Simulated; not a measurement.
# Quasiparticle gap of InSe (layers cut from the bulk crystal), part 2 of 3

How far does one-shot GW move the PBE gap of InSe (layers cut from the bulk crystal)?

PBE, then G0W0 on it, plane waves, PAW. Known limits of the many-body steps: not at the basis limit; coarse mesh for a sheet; no spin-orbit coupling.

So far: The structure; Relaxing the structure.

### 3. The PBE band structure

The cheap functional maps the bands first; the places of the edges decide which points the dearer methods must see.

This step: DFT, PBE, plane waves, PAW.

The cell differs from the one that the last finished run ended in (c 73.900 → 67.200 Å).

Contents of input.yaml:

```yaml
crystal:
  lattice:
    - [4.0343717176, 0.0, 0.0]
    - [-2.0171858588, 3.4938683957, 0.0]
    - [0.0, 0.0, 67.2]
  atoms:
    - { symbol: Se, position: [0.3333333333, 0.6666666667, 0.3362946616] }
    - { symbol: In, position: [0.6666666667, 0.3333333333, 0.3554941913] }
    - { symbol: In, position: [0.6666666667, 0.3333333333, 0.3970705408] }
    - { symbol: Se, position: [0.3333333333, 0.6666666667, 0.4162101768] }
    - { symbol: Se, position: [0.6666666667, 0.3333333333, 0.4601272497] }
    - { symbol: In, position: [0.0, 0.0, 0.4792241869] }
    - { symbol: In, position: [0.0, 0.0, 0.5207758131] }
    - { symbol: Se, position: [0.6666666667, 0.3333333333, 0.5398727503] }
    - { symbol: Se, position: [0.3333333333, 0.6666666667, 0.5837898232] }
    - { symbol: In, position: [0.6666666667, 0.3333333333, 0.6029294592] }
    - { symbol: In, position: [0.6666666667, 0.3333333333, 0.6445058087] }
    - { symbol: Se, position: [0.3333333333, 0.6666666667, 0.6637053384] }
  periodic: [true, true, false]
kpoints:
  mp_grid: { grid: [6, 6, 1] }
  band_path:
    path:
      - [0, 0, 0]
      - [0.5, 0, 0]
      - [0.3333333333333, 0.3333333333333, 0]
      - [0, 0, 0]
    npoints: 10
hamiltonian:
  xc: pbe
scf:
  occupations: { method: fermi_dirac, width: 0.02 }
  n_extra_bands: 8
output:
  eigenvalues: true
  forces: true
  stress: true
  write_density: true
  write_potential: true
  elf: true
  volumetric_format: npy
```

On the command line:

```
> dft run input.yaml --threads 3 --pin off --max-ram 92160MiB --backend cuda --events-out ev --progress --plain --runs-dir out --devices 1 --max-vram 13GiB
```

Numbers of over 12 decimals in the logs are rounded to 6 here.

The log of the run:

```text
[...]
GPUs: using 1 of 1 available (devices: 1).
[...]
GPU FFT provider: cuFFT
GPU libraries: cuBLAS 13.8.2, cuFFT 12.4.0, cuSOLVER 12.3.4
Crystal: 12 atoms, lattice volume = 947.222 Å³
Basis set: ecut = 420 eV, 18573 PW (Γ), exchange–correlation on 54×54×900 points (8 copies of the dense FFT grid, shifted against one another)
Bands: 95, of which v1, the nominal top of the filled ones, is band 87 counted from 1 (86 counted from 0)
Symmetry: 12 space group operations
[...]
k-points: 7 of 36 (time reversal used)
[...]
GPU buffer pool allocated for 328050 grid points (all kernels)
[...]
SCF iter   1: F=—  HF=-66407.690586 eV  |F-HF|=—  |Δ(HF+E_count)|=         —  Δρ=1.16e-3  dr2=8.37e-2  ethr=1.77e-3  ⟨swp⟩=9.7  Hψ=3296  notcnv=0  defer=1
[...]
SCF iter  10: F=-66407.681110 eV  HF=-66407.681110 eV  |F-HF|=9.53e-9  |Δ(HF+E_count)|=   1.67e-8  Δρ=5.33e-7  dr2=3.93e-9  ethr=5.75e-11  ⟨swp⟩=22.7  Hψ=6763  notcnv=0
SCF 1 converged in 10 iterations: F = -66407.681110 eV  dr2 = 3.93e-9
[...]
NSCF: frozen V_eff on 31 k-points
SCF converged after 10 iterations
Free energy (F): -66407.681110 eV
[...]
Internal energy: -66407.681110 eV  (E = F + TS)
E sigma→0 (E₀):  -66407.681110 eV
Fermi energy:    -5.109149 eV
[...]
--- Forces (eV/Å), atoms counted from 1 ---
  atom   1  Se    -0.00000000    -0.00000000    -0.07625798
  atom   2  In     0.00000000     0.00000000    -0.07139274
  atom   3  In     0.00000000     0.00000000    -0.00019327
  atom   4  Se     0.00000000    -0.00000000    -0.02140322
  atom   5  Se    -0.00000000    -0.00000000     0.01244816
  atom   6  In     0.00000000     0.00000000    -0.00700265
  atom   7  In     0.00000000     0.00000000     0.00700265
  atom   8  Se    -0.00000000    -0.00000000    -0.01244816
  atom   9  Se     0.00000000    -0.00000000     0.02140322
  atom  10  In     0.00000000     0.00000000     0.00019327
  atom  11  In     0.00000000     0.00000000     0.07139274
  atom  12  Se    -0.00000000    -0.00000000     0.07625798
  max |Σ_I F_I| component: 6.48e-17 eV/Å
--- 2D stress c σ (N/m, compression-positive) ---
        4.020157       0.000000       0.000000
        0.000000       4.020157       0.000000
        0.000000       0.000000       0.000000
  P = ½ c Tr σ = 4.0202 N/m
--- Band table (eV; the first three rows and the last of 7) ---
  k-point 0: bands = [... 83 lower, -6.3550, -6.3550, -6.0890, -5.5384, -4.6965, -4.1492, -3.7290, -3.1745, ... 4 higher]
  k-point 1: bands = [... 83 lower, -6.5940, -6.2063, -5.8835, -5.5692, -3.6056, -3.4457, -3.2570, -2.5364, ... 4 higher]
  k-point 2: bands = [... 83 lower, -7.0306, -6.4531, -6.3525, -6.2370, -3.6815, -3.6727, -3.4245, -3.4053, ... 4 higher]
  k-point 6: bands = [... 83 lower, -7.2453, -7.0906, -6.9740, -6.8617, -3.5441, -3.4293, -3.4049, -2.9373, ... 4 higher]
```

Run time: 12 s. Hardware: 1 × NVIDIA H100 80GB HBM3 (shared by 6 runs) with 3 threads of AMD EPYC 7R13 (Zen 3), shared host; peak memory 1.4 GiB.

Numbers from this step:

- filled bands: 87
- gap: 0.7836 eV
- valence top at: k = (0.100, 0.000, 0.000)
- conduction bottom at: Γ
- least direct gap: 0.8419 eV
- cell height: 67.2 Å
- thickness between outer atoms: 22.00 Å
- ionisation potential (top face): 5.480 eV
- electron affinity (top face): 4.696 eV

The gap is indirect, with the least direct gap 0.06 eV higher.

Electronic bands along the path, in eV, zero at the top of the highest nominally filled band:

```csv
point,band 84,band 85,band 86,band 87,band 88,band 89,band 90,band 91
Γ,-0.87,-0.87,-0.61,-0.06,0.78,1.33,1.75,2.31
M,-1.75,-1.48,-1.41,-1.28,1.46,1.55,1.78,1.79
K,-1.77,-1.61,-1.49,-1.38,1.94,2.05,2.08,2.54
Γ,-0.87,-0.87,-0.61,-0.06,0.78,1.33,1.75,2.31
```

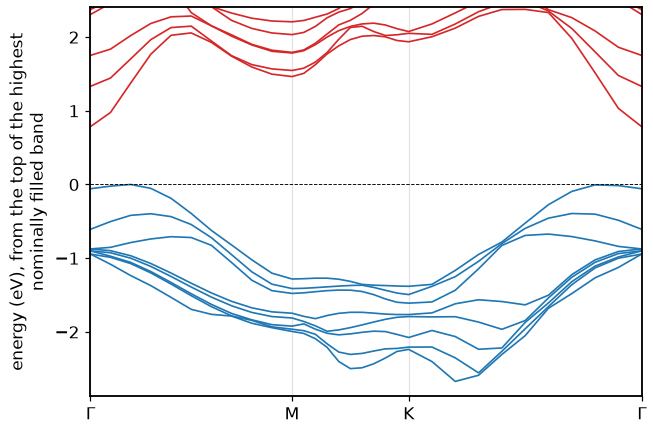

Electronic bands along the path; lines of filled and empty bands in two colours.

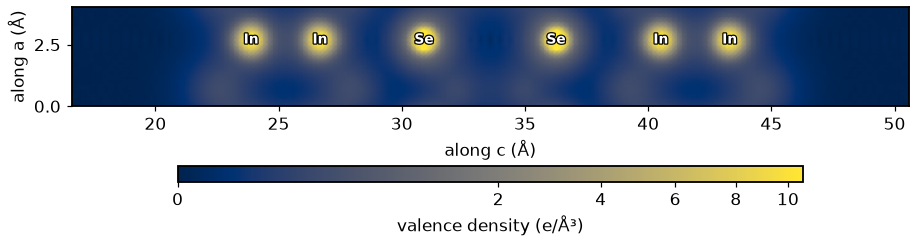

Valence density in the ca plane at fractional y = 0.333, with atoms of In and Se within 0.2 Å of it. It is the smooth field of the valence electrons, not physical close to the nuclei. The colour scale is stretched toward low values. The far vacuum is left out of the map.

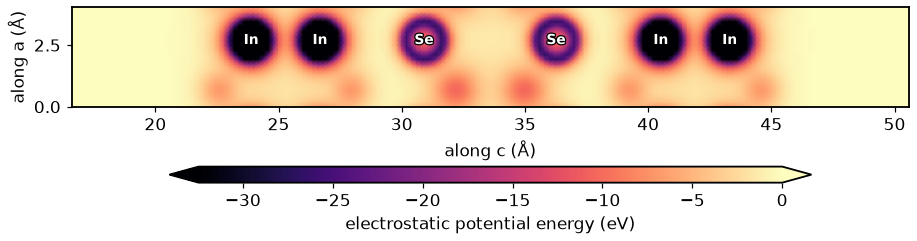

Electrostatic potential energy in the ca plane at fractional y = 0.333, with atoms of In and Se within 0.2 Å of it. With pseudopotentials it is smooth inside the atoms' cores, unlike the true potential. The far vacuum is left out of the map.

### 4. The quasiparticle correction

Now the one-shot GW correction: screening in the RPA, then the self-energy of the levels asked for.

This step: G0W0 on PBE, plane waves, PAW.

input.yaml, the sections that differ from step 3:

```yaml
kpoints:
  mp_grid: { grid: [6, 6, 1] }
scf:
  occupations: { method: fixed }
  convergence: { dr2_threshold: 1.0e-10 }
gw:
  n_empty_bands: 1259
  ecut_chi: 70.0
  qp_bands: [v4, c4]
  qp_kpoints: band_edges
  screening: { model: contour_deformation }
# crystal, hamiltonian: as in step 3
# output: removed
```

The log of the run:

```text
GPUs: using 1 of 1 available (devices: 1).
[...]
GPU FFT provider: cuFFT
GPU libraries: cuBLAS 13.8.2, cuFFT 12.4.0, cuSOLVER 12.3.4
Crystal: 12 atoms, lattice volume = 947.222 Å³
Basis set: ecut = 420 eV, 18573 PW (Γ)
Bands: 105, of which v1, the nominal top of the filled ones, is band 87 counted from 1 (86 counted from 0)
Symmetry: 12 space group operations
[...]
k-points: 7 of 36 (time reversal used)
[...]
GPU buffer pool allocated for 328050 grid points (all kernels)
[...]
SCF iter   1: F=—  HF=-66407.690413 eV  |F-HF|=—  |Δ(HF+E_count)|=         —  Δρ=1.17e-3  dr2=8.26e-2  ethr=1.77e-3  ⟨swp⟩=6.4  Hψ=2666  notcnv=0  defer=109
[...]
SCF iter  14: F=-66407.681229 eV  HF=-66407.681229 eV  |F-HF|=1.02e-9  |Δ(HF+E_count)|=  1.89e-10  Δρ=2.18e-8  dr2=1.31e-11  ethr=1.00e-12  ⟨swp⟩=20.1  Hψ=4062  notcnv=0
SCF 1 converged in 14 iterations: F = -66407.681229 eV  dr2 = 1.31e-11
[...]
the band table was solved once the SCF had ended and its energy, with any forces and stress, was formed, with the checks that follow a solve (3519 applications of the Hamiltonian). They found nothing against the state; the energy, forces and stress were not computed again (output.eigenvalues in the input reference)
[...]
G₀W₀ screening: q 1/7
[... further progress lines ...]
SCF converged after 14 iterations
Free energy (F): -66407.681229 eV
[...]
Internal energy: -66407.681229 eV  (E = F + TS)
E sigma→0 (E₀):  -66407.681229 eV
Fermi energy:    -5.538263 eV
[...]
--- Band table (eV; the first three rows and the last of 7) ---
  k-point 0: bands = [... 83 lower, -6.3549, -6.3549, -6.0889, -5.5383, -4.6964, -4.1491, -3.7289, -3.1744, ... 14 higher]
  k-point 1: bands = [... 83 lower, -6.5940, -6.2062, -5.8834, -5.5691, -3.6055, -3.4456, -3.2569, -2.5363, ... 14 higher]
  k-point 2: bands = [... 83 lower, -7.0305, -6.4530, -6.3524, -6.2369, -3.6814, -3.6726, -3.4244, -3.4052, ... 14 higher]
  k-point 6: bands = [... 83 lower, -7.2452, -7.0904, -6.9739, -6.8616, -3.5440, -3.4293, -3.4047, -2.9372, ... 14 higher]
  ° read free of the cell's end (the report's vacuum.weakly_bound_levels)
--- G₀W₀: contour deformation, 7 samples at zero and on the imaginary axis and 2 off it, 36 q-points, 1259 empty bands' worth ---
  eigenvalues of the whole cell's RPA ε∞ on this k-mesh (on a slab, of 1 + 4πα/V) = 1.3248, 3.6946, 3.6946; static W/v taken at q = 0 is 0.365359
  gw.qp_kpoints: band_edges: 7 of 7 stored k-points solved, in 1 pass; an edge of the gap read off the rows below is read off those points alone
  `?` marks the rows in doubt; gw_qp.tsv's column doubts and the gw_qp event give each row's grounds
    ik  band        ε_KS         Σx   Σc(E_QP)       V_xc       Z   E_QP_lin       E_QP  E_QP is
     0    84     -6.3549   -17.9552     1.8064   -15.6931  0.7425    -6.8165    -6.8106  root
     0    85     -6.3549   -17.9552     1.8064   -15.6931  0.7425    -6.8165    -6.8106  root
     0    86     -6.0889   -15.2512     1.1521   -13.6054  0.7328    -6.5692    -6.5826  root
     0    87     -5.5383   -15.2174     0.8494   -14.0837  0.7525    -5.8240    -5.8226  root
     0    88     -4.6964   -10.6781    -2.6991   -13.6100  0.7758    -4.4629    -4.4636  root
     0    89     -4.1491   -10.8768    -2.7106   -13.9757  0.7569    -3.7791    -3.7608  root
     0    90     -3.7289   -10.7037    -3.0685   -14.1972  0.7584    -3.2950    -3.3040  root ?
     0    91     -3.1744    -8.3563    -3.5614   -12.3153  0.7728    -2.7804    -2.7767  root
     1    84     -6.5940   -17.7742     1.8712   -15.4242  0.7408    -7.0793    -7.0727  root
     1    85     -6.2062   -15.6015     1.4545   -13.5963  0.7394    -6.7514    -6.7568  root ?
     1    86     -5.8834   -15.9352     1.3747   -14.0771  0.7421    -6.3874    -6.3669  root
     1    87     -5.5691   -16.2203     1.2275   -14.5665  0.7507    -5.9994    -5.9954  root
     1    88     -3.6055   -10.9989    -3.1341   -14.5876  0.7662    -3.1462    -3.1509  root
     1    89     -3.4456   -10.8041    -3.2031   -14.4944  0.7582    -2.9497    -2.9584  root
     1    90     -3.2569   -10.9468    -3.3250   -14.7797  0.7577    -2.7368    -2.7491  root
     1    91     -2.5363    -7.5302    -3.7209   -11.6104  0.7623    -2.1792    -2.1770  root
     2    84     -7.0305   -17.4897     2.0084   -14.9632  0.7360    -7.5571    -7.5485  root
     2    85     -6.4530   -15.5623     1.4837   -13.5359  0.7398    -7.0066    -6.9958  root
     2    86     -6.3524   -15.5958     1.4324   -13.6208  0.7405    -6.9071    -6.8950  root
     2    87     -6.2369   -15.6007     1.3538   -13.7344  0.7476    -6.7568    -6.7493  root
     2    88     -3.6814    -7.2173    -3.3257   -10.7595  0.7794    -3.4639    -3.4649  root
     2    89     -3.6726    -8.9734    -3.3404   -12.6754  0.7730    -3.3082    -3.3111  root
     2    90     -3.4244    -9.0813    -3.3704   -12.8454  0.7642    -3.0255    -3.0307  root
     2    91     -3.4052    -9.7818    -3.3976   -13.6443  0.7601    -2.9301    -2.9403  root
     3    84     -7.2272   -17.3761     2.0722   -14.7709  0.7331    -7.7699    -7.7602  root
     3    85     -6.9586   -15.0329     1.5626   -12.8807  0.7330    -7.5653    -7.5482  root
     3    86     -6.8927   -15.1459     1.5510   -13.0076  0.7346    -7.4920    -7.4800  root
     3    87     -6.7629   -15.1088     1.4469   -13.1158  0.7460    -7.3178    -7.3090  root
     3    88     -4.0160    -8.8608    -3.2448   -12.4206  0.7774    -3.6992    -3.7011  root
     3    89     -3.9333    -8.2327    -3.1649   -11.6411  0.7756    -3.6887    -3.6898  root
     3    90     -3.6962    -8.8344    -3.2602   -12.4251  0.7681    -3.3610    -3.3657  root
     3    91     -3.6881    -9.3601    -3.3053   -13.0720  0.7645    -3.2749    -3.2815  root
     4    84     -7.1136   -16.8116     2.0818   -14.1894  0.7393    -7.6768    -7.6540  root
     4    85     -6.1714   -15.7302     1.4158   -13.7901  0.7440    -6.7067    -6.6957  root
     4    86     -6.0756   -16.0085     1.4269   -14.0641  0.7421    -6.6018    -6.5931  root
     4    87     -6.0046   -16.1385     1.4084   -14.2415  0.7470    -6.4998    -6.4932  root
     4    88     -3.1043   -10.7665    -3.4743   -14.7617  0.7589    -2.5752    -2.5834  root
     4    89     -2.9890   -10.9722    -3.5009   -15.0333  0.7504    -2.4160    -2.4288  root
     4    90     -2.9039   -10.9540    -3.5462   -15.0572  0.7510    -2.3360    -2.3468  root
     4    91     -2.7215    -7.5623    -3.5117   -11.3500  0.7664    -2.4436    -2.4455  root
     5    84     -7.1068   -16.8992     2.1480   -14.2276  0.7221    -7.6409    -7.6305  root
     5    85     -6.8239   -15.3232     1.5684   -13.1824  0.7367    -7.4105    -7.3963  root
     5    86     -6.7065   -15.3589     1.4967   -13.2895  0.7378    -7.2937    -7.2792  root
     5    87     -6.5779   -15.5204     1.4523   -13.5220  0.7460    -7.1331    -7.1239  root
     5    88     -3.4076    -8.4211    -3.3021   -12.0091  0.7710    -3.1201    -3.1217  root
     5    89     -3.2698    -9.4556    -3.3893   -13.2489  0.7649    -2.8616    -2.8659  root
     5    90     -3.2440    -7.7961    -3.2358   -11.2725  0.7652    -3.0017    -3.0033  root
     5    91     -3.2101    -8.6153    -3.3203   -12.2581  0.7628    -2.8848    -2.8876  root
     6    84     -7.2452   -16.8203     2.2761   -13.9898  0.7088    -7.8147    -7.7996  root
     6    85     -7.0904   -14.8446     1.4468   -12.8034  0.7496    -7.6962    -7.6848  root
     6    86     -6.9739   -15.0674     1.4615   -13.0116  0.7423    -7.5849    -7.5682  root
     6    87     -6.8616   -15.6174     1.5768   -13.4776  0.7408    -7.4356    -7.4245  root
     6    88     -3.5440    -7.2717    -3.2237   -10.6950  0.7733    -3.3435    -3.3444  root
     6    89     -3.4293    -6.9534    -3.2008   -10.3295  0.7690    -3.2531    -3.2539  root
     6    90     -3.4047    -7.1147    -3.2454   -10.5083  0.7760    -3.2561    -3.2566  root
     6    91     -2.9372   -10.0970    -3.6148   -14.2336  0.7591    -2.4060    -2.4154  root
```

Run time: 3.4 min. Hardware: 1 × NVIDIA H100 80GB HBM3 (shared by 6 runs) with 3 threads; peak memory 6.7 GiB; 5.3 min of CPU time.

Numbers from this step:

* bands summed: 1346
* plane waves in the screening matrix: 1261
* q-points in the mesh: 36
* G0W0 gap on the mesh: 1.359 eV
* k of the valence top: 0, 0, 0
* k of the conduction bottom: 0, 0, 0
* starting gap on the mesh: 0.8419 eV
* Z at the valence top: 0.7525
* Z at the conduction bottom: 0.7758
* least direct G0W0 gap on the computed points: 1.359 eV

The gap on the mesh goes from 0.84 eV to 1.36 eV, a correction of +0.52 eV. Between the two edge states, bare exchange in place of the xc potential would open the gap by 4.07 eV, and correlation takes back 3.55 eV. The start differs from the 0.78 eV found before because this mesh misses an edge.

Limits: finite bands, cutoff and mesh; coarse mesh for a sheet; no spin-orbit coupling. v1 is the top filled band, c1 the lowest empty one. Levels before and after the correction, in eV, zero at the valence-band top of each column:

```csv
,conduction bottom,valence top
Kohn-Sham,0.84,0.00
G0W0,1.36,0.00
```

```csv
,level,occupation,energy (eV)
Kohn-Sham,Γ v4-v3,2,-0.817
Kohn-Sham,Γ v2,2,-0.551
Kohn-Sham,Γ v1,2,0.000
Kohn-Sham,Γ c1,0,0.842
Kohn-Sham,Γ c2,0,1.389
Kohn-Sham,Γ c3,0,1.809
Kohn-Sham,Γ c4,0,2.364
G0W0,Γ v4-v3,2,-0.988
G0W0,Γ v2,2,-0.760
G0W0,Γ v1,2,0.000
G0W0,Γ c1,0,1.359
G0W0,Γ c2,0,2.062
G0W0,Γ c3,0,2.519
G0W0,Γ c4,0,3.046
```

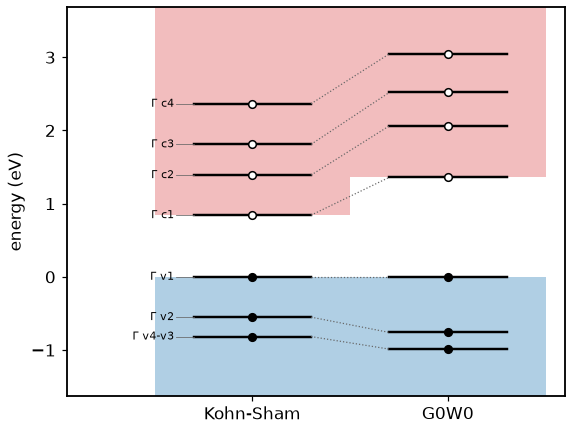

Levels before and after the correction. Shaded: valence and conduction bands. Filled marks are occupied levels, open marks empty ones.

How the two edges are built up, in eV (the quasiparticle level is the starting level plus Σx plus Σc less Vxc):

```csv
run,edge,start,Σx,Σc,Vxc,Z,QP
G0W0,valence top,-5.54,-15.22,0.85,-14.08,0.75,-5.82
G0W0,conduction bottom,-4.70,-10.68,-2.70,-13.61,0.78,-4.46
```

The mesh misses an edge: the PBE gap is 0.84 eV on it and 0.78 eV over path and its own mesh together. Taking the shift of +0.52 eV as rigid gives 1.30 eV for the zone.

(Part 2 of 3 ends here.)

[Paths, hosts, dates, memory and timing lines, banners, echoed tables and standing remarks are left out of the program output.]

[Logs are printed without paths, hosts, clocks, repeated set-up lines and the standing remarks that a program may print on its own settings, such as how far it seeks lower states.]

[Runs of the session that timed out or met a known fault of the program may be left out.]

[Cells called generated may have been cut or substituted from an entry of the Crystallography Open Database or the Materials Project.]

[Hosts, paths, dates, database ids (printed as entryN), source tags and the programs' standing remarks are cut or masked in the printed files.]
